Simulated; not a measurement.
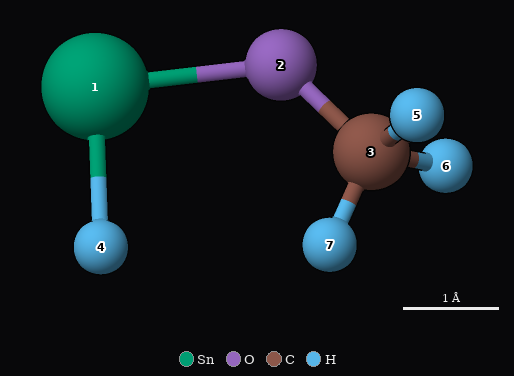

**Figure 1.** The input geometry (ball-and-stick view, seen at a tilt; atoms are numbered from 1 in the order of the input). Sticks mark near contacts. Bond lengths as drawn: C–H 1.10 Å, C–O 1.40 Å, H–Sn 1.80 Å and O–Sn 1.97 Å.

Geometry relaxation of CH$_{4}$OSn

System: CH$_{4}$OSn.
Method: RKS PBE0-D4/def2-TZVP.

Figures and captions count atoms from 1; the log counts them from 0 in places.

Input file
```yaml
crystal:
  periodic: [false, false, false]
  atoms:
    - {symbol: Sn, position_ang: [-1.878724, -0.036586, 0.529515]}
    - {symbol: O, position_ang: [-0.679112, 0.295180, -0.999376]}
    - {symbol: C, position_ang: [0.586894, -0.260876, -1.221431]}
    - {symbol: H, position_ang: [-0.802650, -1.272892, 1.262141]}
    - {symbol: H, position_ang: [1.359119, 0.515400, -1.151760]}
    - {symbol: H, position_ang: [0.634493, -0.687722, -2.230172]}
    - {symbol: H, position_ang: [0.831625, -1.052296, -0.500276]}
basis:
  gaussian: {orbitals: def2-TZVP}
hamiltonian: {xc: pbe0, dispersion: d4}
relax: {f_tol: 0.005, max_steps: 200}
```

Run on 4 threads of Intel Xeon, 31 GiB of memory available, shared host.

Run as:
```bash
dft run in.yaml --threads 4 --pin off --events-out ev --progress --plain --max-ram 9574MiB
```

Log
```
Functional definition: PBE0
  name "PBE0"
  cite "Adamo & Barone, J. Chem. Phys. 110, 6158 (1999) doi:10.1063/1.478522"
  cite "Perdew, Burke & Ernzerhof, Phys. Rev. Lett. 77, 3865 (1996) doi:10.1103/PhysRevLett.77.3865"
  parent pbe
  parameter a = 0.25
  parameter kappa = 0.804
  parameter beta = 0.06672455060314922
  exchange = (1 - a)*pbe_x(kappa = kappa, mu = beta*pi^2/3) + a*exact_x
  correlation = pbe_c(beta = beta)
968 factors; their error is unknown
mean field evaluation 1: about -8971.4395 eV, gradient 5.7e1 eV
mean field evaluation 2: about -8914.4821 eV, gradient 1.6e2 eV
mean field evaluation 4: about -8978.0410 eV, gradient 9.7e0 eV
mean field evaluation 8: about -8978.2293 eV, gradient 1.7e-1 eV
mean field evaluation 16: about -8978.3090 eV, gradient 2.4e-4 eV
mean field -8978.30900585 eV, -329.9467702485 hartree, gradient 1.7e-5 eV, S^2 0.000000; 0 other end points of the search recorded, 0 dependent functions left out
the calculation of the forces begins
reference -8978.30903887 eV, -329.9467714620 hartree; 20, 20 occupied and 116, 116 virtual orbitals, 968 factors
relax step   1: F+E_penalty+E_count = -8978.41287770 eV  Δ(F+E_penalty+E_count) = +0.000e0 eV  max|allowed force component| = 6.726e-2 eV/Å  Δτ_max = 0.0000 Å  (29 SCF iters, accepted)
these checks for a lower state are left out or cut short: starts, cluster_reference, orbital_swaps, neighbouring_geometries, increment
968 factors; their error is unknown
mean field -8978.30960163 eV, -329.9467921432 hartree, gradient 6.7e-6 eV, S^2 0.000000; 0 other end points of the search recorded, 0 dependent functions left out
the calculation of the forces begins
reference -8978.30963463 eV, -329.9467933559 hartree; 20, 20 occupied and 116, 116 virtual orbitals, 968 factors
relax step   2: F+E_penalty+E_count = -8978.41347289 eV  Δ(F+E_penalty+E_count) = -5.952e-4 eV  max|allowed force component| = 3.806e-2 eV/Å  Δτ_max = 0.0205 Å  (33 SCF iters, accepted)
these checks for a lower state are left out or cut short: starts, cluster_reference, orbital_swaps, neighbouring_geometries, increment
968 factors; their error is unknown
mean field evaluation 32: about -8978.3102 eV, gradient 6.6e-6 eV
mean field -8978.31016782 eV, -329.9468129501 hartree, gradient 6.6e-6 eV, S^2 0.000000; 0 other end points of the search recorded, 0 dependent functions left out
the calculation of the forces begins
reference -8978.31020084 eV, -329.9468141638 hartree; 20, 20 occupied and 116, 116 virtual orbitals, 968 factors
relax step   3: F+E_penalty+E_count = -8978.41403537 eV  Δ(F+E_penalty+E_count) = -5.625e-4 eV  max|allowed force component| = 2.172e-2 eV/Å  Δτ_max = 0.0079 Å  (33 SCF iters, accepted)
these checks for a lower state are left out or cut short: starts, cluster_reference, orbital_swaps, neighbouring_geometries, increment
968 factors; their error is unknown
mean field -8978.31084487 eV, -329.9468378314 hartree, gradient 6.9e-6 eV, S^2 0.000000; 0 other end points of the search recorded, 0 dependent functions left out
the calculation of the forces begins
reference -8978.31087794 eV, -329.9468390466 hartree; 20, 20 occupied and 116, 116 virtual orbitals, 968 factors
relax step   4: F+E_penalty+E_count = -8978.41466977 eV  Δ(F+E_penalty+E_count) = -6.344e-4 eV  max|allowed force component| = 1.513e-2 eV/Å  Δτ_max = 0.0266 Å  (32 SCF iters, accepted)
these checks for a lower state are left out or cut short: starts, cluster_reference, orbital_swaps, neighbouring_geometries, increment
968 factors; their error is unknown
mean field -8978.31100625 eV, -329.9468437619 hartree, gradient 6.6e-6 eV, S^2 0.000000; 0 other end points of the search recorded, 0 dependent functions left out
the calculation of the forces begins
reference -8978.31103932 eV, -329.9468449772 hartree; 20, 20 occupied and 116, 116 virtual orbitals, 968 factors
relax step   5: F+E_penalty+E_count = -8978.41482423 eV  Δ(F+E_penalty+E_count) = -1.545e-4 eV  max|allowed force component| = 1.178e-2 eV/Å  Δτ_max = 0.0172 Å  (33 SCF iters, accepted)
these checks for a lower state are left out or cut short: starts, cluster_reference, orbital_swaps, neighbouring_geometries, increment
968 factors; their error is unknown
mean field -8978.31106566 eV, -329.9468459451 hartree, gradient 6.6e-6 eV, S^2 0.000000; 0 other end points of the search recorded, 0 dependent functions left out
the calculation of the forces begins
reference -8978.31109874 eV, -329.9468471608 hartree; 20, 20 occupied and 116, 116 virtual orbitals, 968 factors
relax step   6: F+E_penalty+E_count = -8978.41487257 eV  Δ(F+E_penalty+E_count) = -4.835e-5 eV  max|allowed force component| = 1.165e-2 eV/Å  Δτ_max = 0.0136 Å  (33 SCF iters, accepted)
these checks for a lower state are left out or cut short: starts, cluster_reference, orbital_swaps, neighbouring_geometries, increment
968 factors; their error is unknown
mean field -8978.31106517 eV, -329.9468459273 hartree, gradient 6.6e-6 eV, S^2 0.000000; 0 other end points of the search recorded, 0 dependent functions left out
the calculation of the forces begins
reference -8978.31109825 eV, -329.9468471429 hartree; 20, 20 occupied and 116, 116 virtual orbitals, 968 factors
relax step   7: F+E_penalty+E_count = -8978.41487665 eV  Δ(F+E_penalty+E_count) = -4.072e-6 eV  max|allowed force component| = 5.955e-3 eV/Å  Δτ_max = 0.0015 Å  (34 SCF iters, accepted)
these checks for a lower state are left out or cut short: starts, cluster_reference, orbital_swaps, neighbouring_geometries, increment
968 factors; their error is unknown
mean field evaluation 64: about -8978.3109 eV, gradient 3.4e-1 eV
mean field -8978.31106257 eV, -329.9468458317 hartree, gradient 6.6e-6 eV, S^2 0.000000; 0 other end points of the search recorded, 0 dependent functions left out
the calculation of the forces begins
reference -8978.31109565 eV, -329.9468470473 hartree; 20, 20 occupied and 116, 116 virtual orbitals, 968 factors
relax step   8: F+E_penalty+E_count = -8978.41487778 eV  Δ(F+E_penalty+E_count) = -1.136e-6 eV  max|allowed force component| = 2.699e-4 eV/Å  Δτ_max = 0.0007 Å  (34 SCF iters, accepted)
```

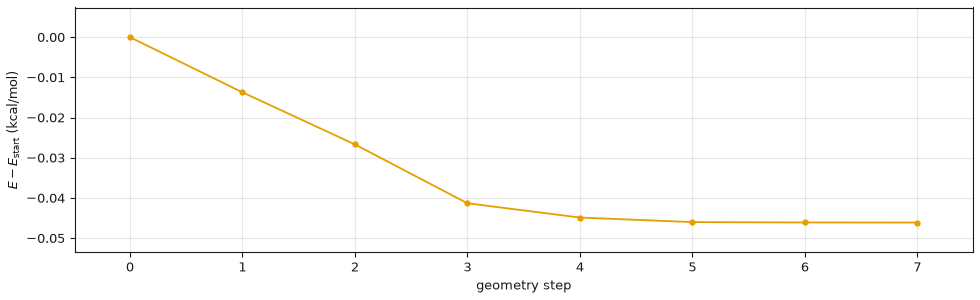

**Figure 2.** Progress of the relaxation, step by step (the first geometry is step 0 here and step 1 in the log).

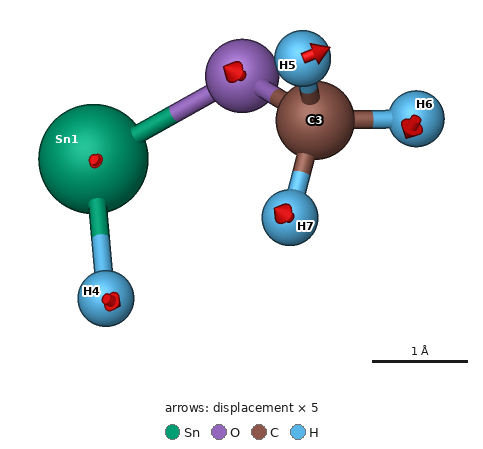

**Figure 3.** The starting structure with the displacements as red arrows, magnified 5 times (ball-and-stick view, seen at a tilt). The two geometries are laid on each other by the best rigid fit. The largest move after the best rigid fit is that of H5, 0.064 Å. Largest moves by element: H 0.064 Å, O 0.062 Å, Sn 0.028 Å, C 0.014 Å. The energy falls by 0.05 kcal/mol in 7 geometry steps. The largest force component goes from 0.067 to 0.00027 eV/Å. (Atoms are counted from 1 in the order of the input.)

```
968 factors; their error is unknown
mean field -8978.31106257 eV, -329.9468458317 hartree, gradient 6.6e-6 eV, S^2 0.000000; 1 other end points of the search recorded, 0 dependent functions left out
the calculation of the forces begins
reference -8978.31109565 eV, -329.9468470473 hartree; 20, 20 occupied and 116, 116 virtual orbitals, 968 factors
Total energy: -8978.41491086 eV, -329.9506621859 hartree
Atom 0 at    -1.894724    -0.054710     0.516101 Å, force    -0.000037     0.000047     0.000001 eV/Å
Atom 1 at    -0.651578     0.335799    -0.961000 Å, force    -0.000216     0.000050     0.000062 eV/Å
Atom 2 at     0.594976    -0.252591    -1.213748 Å, force     0.000270    -0.000009    -0.000120 eV/Å
Atom 3 at    -0.824483    -1.304581     1.232663 Å, force     0.000056    -0.000071    -0.000017 eV/Å
Atom 4 at     1.377427     0.515244    -1.213565 Å, force    -0.000013    -0.000100    -0.000076 eV/Å
Atom 5 at     0.591621    -0.724361    -2.203302 Å, force     0.000040     0.000045     0.000070 eV/Å
Atom 6 at     0.858406    -1.014593    -0.468508 Å, force    -0.000099     0.000038     0.000079 eV/Å
Dipole moment:    -0.059493    -0.087318     0.156715 e Å
```

Trajectory as extended XYZ (Å, eV, eV/Å), 8 frames, from step=1 to step=8
```
7
Properties=species:S:1:pos:R:3:forces:R:3 step=1 energy=-8978.41288
Sn   -1.8787   -0.0366    0.5295   -0.0270  -0.0068  -0.0258
O    -0.6791    0.2952   -0.9994   -0.0134   0.0179   0.0673
C     0.5869   -0.2609   -1.2214    0.0591  -0.0354  -0.0247
H    -0.8026   -1.2729    1.2621    0.0123   0.0161  -0.0096
H     1.3591    0.5154   -1.1518   -0.0178  -0.0091  -0.0100
H     0.6345   -0.6877   -2.2302   -0.0083   0.0063   0.0048
H     0.8316   -1.0523   -0.5003   -0.0049   0.0110  -0.0020
7
Properties=species:S:1:pos:R:3:forces:R:3 step=2 energy=-8978.41347
Sn   -1.8908   -0.0415    0.5259    0.0381  -0.0261  -0.0312
O    -0.6754    0.2989   -0.9877   -0.0062   0.0316   0.0095
C     0.5875   -0.2625   -1.2178    0.0155  -0.0038  -0.0057
H    -0.7926   -1.2639    1.2466   -0.0176  -0.0016   0.0271
H     1.3617    0.5119   -1.1546   -0.0106  -0.0029  -0.0063
H     0.6267   -0.6895   -2.2267   -0.0098  -0.0017   0.0035
H     0.8345   -1.0532   -0.4970   -0.0094   0.0046   0.0031
7
Properties=species:S:1:pos:R:3:forces:R:3 step=3 energy=-8978.41403
Sn   -1.8901   -0.0460    0.5229    0.0114  -0.0094  -0.0217
O    -0.6722    0.3050   -0.9859   -0.0050   0.0181   0.0173
C     0.5884   -0.2608   -1.2183    0.0213  -0.0062  -0.0056
H    -0.7973   -1.2684    1.2512   -0.0052  -0.0029   0.0134
H     1.3649    0.5117   -1.1609   -0.0103  -0.0020  -0.0064
H     0.6227   -0.6922   -2.2254   -0.0070  -0.0018   0.0030
H     0.8353   -1.0491   -0.4949   -0.0053   0.0042   0.0000
7
Properties=species:S:1:pos:R:3:forces:R:3 step=4 energy=-8978.41467
Sn   -1.8954   -0.0564    0.5144   -0.0028   0.0018   0.0055
O    -0.6593    0.3230   -0.9711   -0.0047  -0.0028  -0.0031
C     0.5926   -0.2571   -1.2168   -0.0052   0.0103  -0.0100
H    -0.8099   -1.2816    1.2503   -0.0019  -0.0037  -0.0025
H     1.3729    0.5122   -1.1858    0.0090  -0.0026  -0.0040
H     0.6053   -0.7048   -2.2177    0.0018  -0.0010   0.0151
H     0.8455   -1.0351   -0.4846    0.0038  -0.0019  -0.0010
7
Properties=species:S:1:pos:R:3:forces:R:3 step=5 energy=-8978.41482
Sn   -1.8942   -0.0540    0.5166   -0.0013  -0.0011   0.0006
O    -0.6564    0.3280   -0.9671   -0.0018   0.0055  -0.0005
C     0.5936   -0.2545   -1.2155    0.0012  -0.0118   0.0115
H    -0.8177   -1.2939    1.2411   -0.0004  -0.0006  -0.0005
H     1.3748    0.5141   -1.1994    0.0036   0.0053  -0.0008
H     0.5998   -0.7146   -2.2102   -0.0018  -0.0030  -0.0077
H     0.8518   -1.0249   -0.4768    0.0006   0.0057  -0.0025
7
Properties=species:S:1:pos:R:3:forces:R:3 step=6 energy=-8978.41487
Sn   -1.8950   -0.0550    0.5159   -0.0001  -0.0007   0.0018
O    -0.6518    0.3350   -0.9612    0.0001   0.0037  -0.0031
C     0.5950   -0.2524   -1.2142    0.0027  -0.0116   0.0090
H    -0.8245   -1.3036    1.2346    0.0000   0.0006  -0.0016
H     1.3776    0.5153   -1.2127   -0.0025   0.0001   0.0005
H     0.5923   -0.7233   -2.2041   -0.0007   0.0013  -0.0023
H     0.8580   -1.0157   -0.4697    0.0006   0.0066  -0.0044
7
Properties=species:S:1:pos:R:3:forces:R:3 step=7 energy=-8978.41488
Sn   -1.8949   -0.0548    0.5160   -0.0004  -0.0002   0.0010
O    -0.6516    0.3356   -0.9609   -0.0005   0.0025  -0.0018
C     0.5950   -0.2525   -1.2139    0.0022  -0.0060   0.0027
H    -0.8247   -1.3044    1.2333    0.0002   0.0000  -0.0004
H     1.3776    0.5153   -1.2135   -0.0015   0.0002   0.0002
H     0.5917   -0.7242   -2.2035   -0.0004   0.0011  -0.0004
H     0.8584   -1.0148   -0.4689    0.0004   0.0023  -0.0013
7
Properties=species:S:1:pos:R:3:forces:R:3 step=8 energy=-8978.41488
Sn   -1.8947   -0.0547    0.5161    0.0000   0.0000   0.0000
O    -0.6516    0.3358   -0.9610   -0.0002   0.0001   0.0001
C     0.5950   -0.2526   -1.2137    0.0003   0.0000  -0.0001
H    -0.8245   -1.3046    1.2327    0.0001  -0.0001   0.0000
H     1.3774    0.5152   -1.2136    0.0000  -0.0001  -0.0001
H     0.5916   -0.7244   -2.2033    0.0000   0.0000   0.0001
H     0.8584   -1.0146   -0.4685   -0.0001   0.0000   0.0001
```

Summary

```json
{"quantity": "outcome", "value": "converged"}
{"quantity": "total energy", "value": "−8978.4149 eV"}
{"quantity": "mean-field energy", "value": "−8978.3111 eV"}
{"quantity": "dispersion energy", "value": "−0.1038 eV"}
{"quantity": "SCF solution under orbital rotations", "value": "stable"}
{"quantity": "largest force (length of the vector) at the end", "value": "under 0.001 eV/Å"}
{"quantity": "dipole moment", "value": "0.91 D"}
{"quantity": "wall time", "value": "7.5 s (CPU time 25 s)"}
{"quantity": "peak memory", "value": "0.43 GiB"}
```
